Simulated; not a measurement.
# CuSiO₃: spin-wave dispersion

CuSiO₃ (space group Pmma, No. 51), with a = 8.958 Å, b = 2.860 Å and c = 4.918 Å. Magnons computed with PBE with a Hubbard term (U − J = 6.0 eV on Cu, a chosen value on which the result depends), from exchange couplings between the atomic moments.

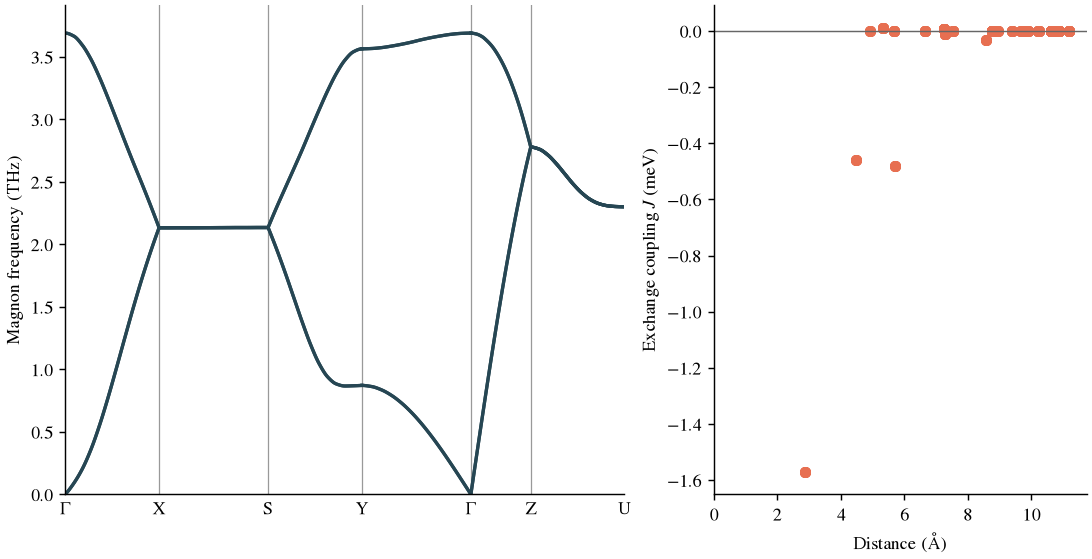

The order computed is antiferromagnetic, with moments of 0.70 μB on Cu. Of the magnetic orders that were compared for this material it has the lowest energy; the real crystal may still order differently. Four branches, one for each magnetic atom of the cell and coinciding in pairs, reach up to 3.69 THz, at Γ. The right-hand panel shows the strongest couplings. The largest, −1.6 meV between Cu atoms 2.86 Å apart, favours antiparallel moments. Energies are minus the sum of J e·e′ over all pairs, each counted twice, with unit vectors e. The energy of a magnon is set by couplings divided by the moment that turns. Here that is 1.0 μB an atom, more than the 0.7 μB inside the region counted as the atom: part of the spin density lies outside it. The path runs in the Brillouin zone of the magnetic cell, which is smaller than that of the crystal. The calculation knows no magnetic anisotropy, which would open a small gap at Γ.

Measured cost: 87 min on 4 threads of Arm Neoverse V1, shared host (SCF, exchange couplings and bands, from a saved state, PBE+U, spin-polarised, CuSiO3, 20 atoms, k-mesh 4×5×6, cutoff 420 eV). The earlier runs whose files it reads are not counted.
